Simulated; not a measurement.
**Mg: 7 runs along one coordinate**

System: Mg (Im-3m, 1 atom in the cell).
Method: DFT, LDA, PAW with the program's default frozen-core files, scalar-relativistic; elastic constants from stresses of strained cells, no spin polarisation.

The 7 runs differ only in the geometry, by an even scaling of the cell at fixed fractional positions. The structure derives from an entry of the Crystallography Open Database.

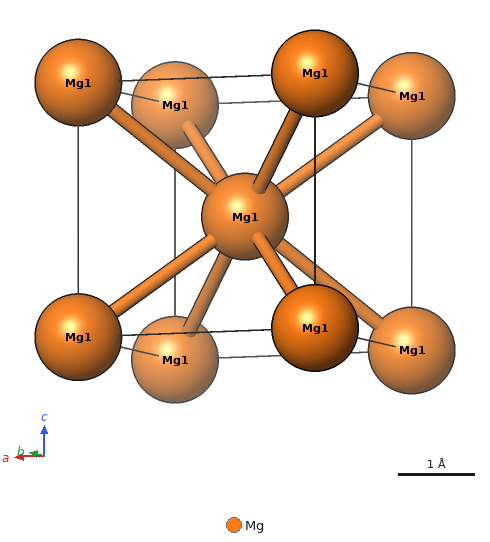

Figure 1. The structure of run 4 (ball-and-stick view of the cell 2 times as large as that of the calculation, set on its symmetry axes, seen at an oblique angle; atoms are numbered from 1 in the order of the input).

**Input of run 4**
```yaml
crystal:
  lattice:
    - [-1.70396795775, 1.70396795775, 1.70396795775]
    - [1.70396795775, -1.70396795775, 1.70396795775]
    - [1.70396795775, 1.70396795775, -1.70396795775]
  atoms:
    - { symbol: Mg, position: [0.0, 0.0, 0.0] }
kpoints:
  mp_grid: { grid: [26, 26, 26] }
scf:
  occupations: { method: fermi_dirac, width: 0.08 }
hamiltonian:
  xc: lda
  pseudopotentials: { kind: paw }
elastic:
  mode: relaxed_ion
  stencil: two_point
  amplitude: 0.005
```

Command:
```bash
dft run input.yaml --threads 1 --pin off --max-ram 3072MiB --backend cpu --events-out ev --progress --plain --runs-dir out
```

Lattice vectors (Å) and fractional positions of run 4:
```
  -1.703968    1.703968    1.703968
   1.703968   -1.703968    1.703968
   1.703968    1.703968   -1.703968
Mg  0.000000  0.000000  0.000000
```

Run 2 differs from it as follows:
```diff
-    - [-1.70396795775, 1.70396795775, 1.70396795775]
-    - [1.70396795775, -1.70396795775, 1.70396795775]
-    - [1.70396795775, 1.70396795775, -1.70396795775]
+    - [-1.6521802916, 1.6521802916, 1.6521802916]
+    - [1.6521802916, -1.6521802916, 1.6521802916]
+    - [1.6521802916, 1.6521802916, -1.6521802916]
```

**Results, with one run withheld**

```tsv
run	volume per atom (Å³)	free energy per atom, from the lowest run given (meV)	pressure (GPa)
1	16.987	176.72	15.00
2	18.040	?	?
3	18.825	53.96	7.00
4	19.790	21.10	4.03
5	20.595	6.05	2.02
6	21.067	1.62	1.01
7	21.584	0.00	0.02
```

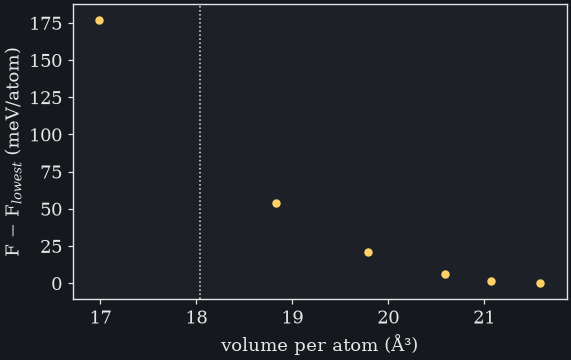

Figure 2. Free energy per atom of the runs given; the dotted line marks run 2.

What should run 2 give?

A cubic polynomial in V^(−2/3) (the Birch–Murnaghan form), fitted to the 6 runs given, misses them by at most 0.01 meV per atom. With x = V^(−2/3) − 0.13708 Å⁻², it reads F = 23.339 + 5744.5 x + 3.5302e+05 x² − 51644 x³ (meV per atom). At run 2 it gives 95.33 meV per atom, and the run itself gives 95.34. The slope of the fit gives a pressure −dF/dV of 9.98 GPa there, and the run prints 9.98 GPa. The fit has no minimum inside this range.

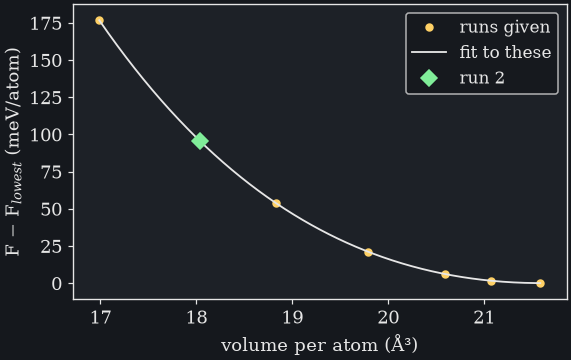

Figure 3. The fit and the withheld run.

**Output, shortened to warnings, some set-up lines, iterations and results (run 2)**
```
Basis set: ecut = 420 eV, 369 PW (Γ)
Symmetry: 48 space group operations
k-points: 511 of 17576
Initial density: superposition of atomic densities (neutral atoms: chi_scale 0, normalization atom), corrected by the library's trained network
[...]
SCF iter   1: F=—  HF=-1901.487792 eV  |F-HF|=—  |Δ(HF+E_count)|=         —  Δρ=7.35e-3  dr2=3.05e-3  ethr=1.77e-3  ⟨swp⟩=5.5  Hψ=32422  notcnv=0
SCF iter   2: F=—  HF=-1901.483421 eV  |F-HF|=—  |Δ(HF+E_count)|=   4.37e-3  Δρ=2.06e-3  dr2=2.89e-4  ethr=3.05e-5  ⟨swp⟩=2.0  Hψ=12279  notcnv=0
SCF iter   3: F=—  HF=-1901.483184 eV  |F-HF|=—  |Δ(HF+E_count)|=   2.37e-4  Δρ=2.84e-4  dr2=1.51e-5  ethr=2.89e-6  ⟨swp⟩=2.0  Hψ=6650  notcnv=0  defer=2
SCF iter   4: F=—  HF=-1901.483183 eV  |F-HF|=—  |Δ(HF+E_count)|=   9.60e-7  Δρ=3.76e-5  dr2=8.27e-8  ethr=1.51e-7  ⟨swp⟩=1.8  Hψ=5564  notcnv=0  defer=2
SCF iter   5: F=—  HF=-1901.483184 eV  |F-HF|=—  |Δ(HF+E_count)|=   7.87e-7  Δρ=1.01e-6  dr2=5.56e-11  ethr=8.27e-10  ⟨swp⟩=2.0  Hψ=7156  notcnv=0  defer=2
[... 22 lines ...]
SCF iter   1: F=—  HF=-1901.483095 eV  |F-HF|=—  |Δ(HF+E_count)|=         —  Δρ=5.29e-5  dr2=1.20e-8  ethr=1.20e-10  ⟨swp⟩=1.8  Hψ=196030  notcnv=0  defer=3
SCF iter   2: F=—  HF=-1901.483095 eV  |F-HF|=—  |Δ(HF+E_count)|=   3.21e-7  Δρ=2.65e-5  dr2=2.94e-9  ethr=1.20e-10  ⟨swp⟩=1.0  Hψ=22224  notcnv=0  defer=3
SCF iter   3: F=—  HF=-1901.483095 eV  |F-HF|=—  |Δ(HF+E_count)|=   1.07e-7  Δρ=1.49e-7  dr2=3.44e-13  ethr=2.94e-11  ⟨swp⟩=1.0  Hψ=22224  notcnv=0  defer=3
SCF iter   4: F=-1901.483095 eV  HF=-1901.483095 eV  |F-HF|=2.27e-13  |Δ(HF+E_count)|=  2.96e-12  Δρ=1.36e-8  dr2=3.13e-15  ethr=1.00e-12  ⟨swp⟩=4.9  Hψ=70151  notcnv=0
SCF 5 converged in 4 iterations: F = -1901.483095 eV  dr2 = 3.13e-15
SCF converged after 7 iterations
Free energy (F): -1901.483184 eV
Harris-Foulkes:  -1901.483184 eV  (|F-HF|=2.27e-13)
Internal energy: -1901.475396 eV  (E = F + TS)
E sigma→0 (E₀):  -1901.479290 eV
Entropy (-TS):   -0.007788 eV (-7.788 meV/atom)
Fermi energy:    7.694737 eV
--- Per-component energies (eV) ---
  E_band       = -334.918614
  E_kinetic    = 76.993577
  E_local      = -1521.696102  (includes V_loc(G=0)·N_el)
  E_nonlocal   = 96.693108
  E_hartree    = 539.385339
  E_xc         = -29.270195
  E_vxc        = -38.061448  (∫ρ·V_xc dr)
  E_paw        = -270.784372  (= ΣΔE_a)
  E_vpaw       = -27.618430  (= ΣTr[D̂ρ^β])
  E_aug_tail   = 0.000001  (compensation charges beyond the density's cutoff)
  E_ewald      = -792.947231
  E_core_change = 0.150479  (= ΣΔE_core)
  E_smearing   = -0.007788  (= −TS)
  E_closure    = -0.000000  (closes the sum)
  Σ components = -1901.483184   (vs F -1901.483184, Δ=0.00e0)
--- Forces (eV/Å), atoms counted from 1 ---
  atom   1  Mg     0.00000000     0.00000000    -0.00000000
  max |Σ_I F_I| component: 3.39e-32 eV/Å
--- Stress (GPa, compression-positive) ---
        9.980577       0.000000      -0.000000
        0.000000       9.980577      -0.000000
       -0.000000      -0.000000       9.980577
  P = ⅓ Tr σ = 9.9806 GPa (99.806 kbar)
--- Elastic constants: 2 strain directions × 2 members + reference (group order 48) ---
  dense FFT box of the reference and of every strained cell: 20×20×20
  strains applied: 11, 23; error gains: componentwise 1.00 (the most a stress slope's error grows in a printed constant), spectral 1.73 (1 for all six strains in a standard setting)
  C = ∂σ_k/∂η_j (tension-positive GPa; Voigt order 11 22 33 23 13 12):
        76.445     74.604     74.604     -0.000      0.000      0.000
        74.604     76.445     74.604     -0.000      0.000      0.000
        74.604     74.604     76.445     -0.000      0.000      0.000
         0.000     -0.000     -0.000     57.833      0.000     -0.000
         0.000     -0.000     -0.000     -0.000     57.833     -0.000
         0.000     -0.000      0.000      0.000     -0.000     57.833
  reference stress σ⁰ (GPa):     -9.981     -9.981     -9.981      0.000      0.000     -0.000
  C* (energy form; C + prestress term) asymmetry max|C*_kj − C*_jk| = 2.842e-14 GPa — a small one proves nothing (zero by symmetry where the batch's group is 432, −43m or m−3m); a large one is finite-difference/SCF noise where every solve meets its electron count
  moduli (Voigt/Reuss/Hill, GPa): K = 75.22/75.22/75.22   G = 35.07/2.25/18.66   E = 51.70   ν = 0.385
  mechanically stable: yes (min eigenvalue of sym C = 1.84 GPa)
[...]
```

Time and hardware: 7 timed runs behind this (LDA elastic-constant) needed 46 to 68 s of wall time each (median 60 s), on one thread of Intel Xeon Platinum 8488C (Sapphire Rapids). The hosts were shared, so the times are rough. The program was a development build.
